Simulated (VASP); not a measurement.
# Density of states of Ta

Ta, cubic, space group Im3̄m (No. 229); a = 3.303 Å. Computed with PBEsol and spin–orbit coupling in VASP (11 × 11 × 11 k-points). Zero is the Fermi level.

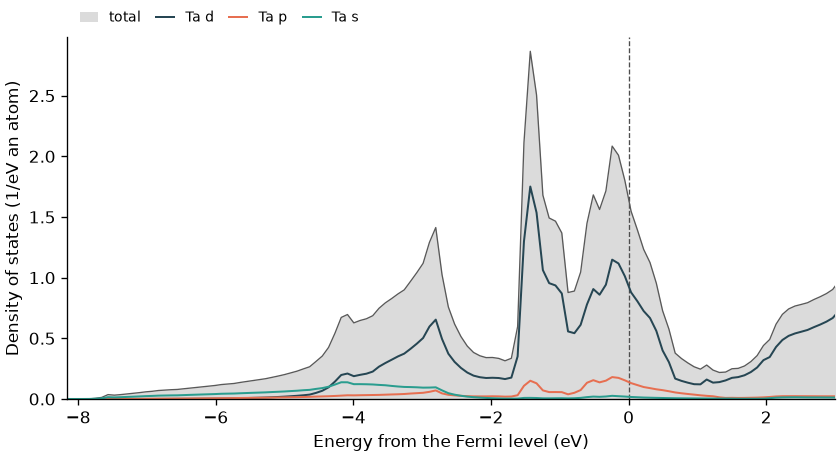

At the Fermi level there are 1.6 states per eV and atom; within 0.3 eV of it the states are mostly Ta d (about 55 %). By $\gamma = \pi^2 k_B^2 N(E_F)/3$ this means an electronic heat capacity of 3.8 mJ/(mol K²) times the temperature, before electron–phonon coupling raises it. From about −7.7 eV up to zero the filled states follow one another without a break and hold 5 electrons an atom; taken together they are mainly Ta d (about 50 %). The run's other 6 electrons an atom lie deeper. Shares are parts of the total, and like the curves by orbital they count only what lies inside spheres round the atoms.

Run time: 11 s on 2 MPI ranks of Intel Xeon 6975P-C (Granite Rapids), shared host (VASP, SCF and DOS, PBEsol, spin-orbit, Ta, 1 atom, k-mesh 11×11×11, cutoff 400 eV).
